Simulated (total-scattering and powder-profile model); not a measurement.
# Which structure has these distances?

The pair distribution function below belongs to a cubic compound of copper and iodine in the ratio 1 : 1. It was computed for X-rays, with data up to Q = 25 Å⁻¹. What is the structure, and how long is the edge of its cell?

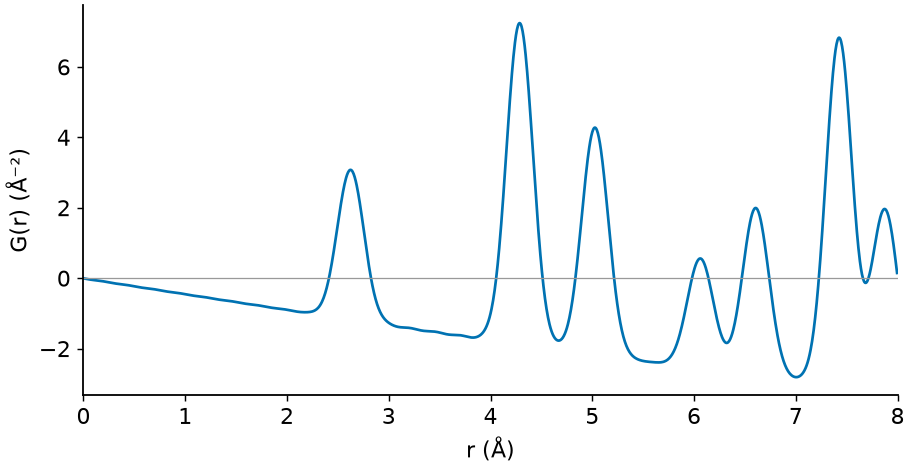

**Solution.** The first three peaks stand at 2.62 Å, 4.29 Å and 5.03 Å, in the ratio 1 : 1.64 : 1.92. For a compound AB the common cubic types give 1 : √2 : √3 (rock salt), 1 : 1.63 : 1.91 (zinc blende) and 1 : 1.15 : 1.63 (caesium chloride), so this is zinc blende. The edge is a = 4r₁/√3 = 6.05 Å; the structure of CuI used for the curve has 6.063 Å.
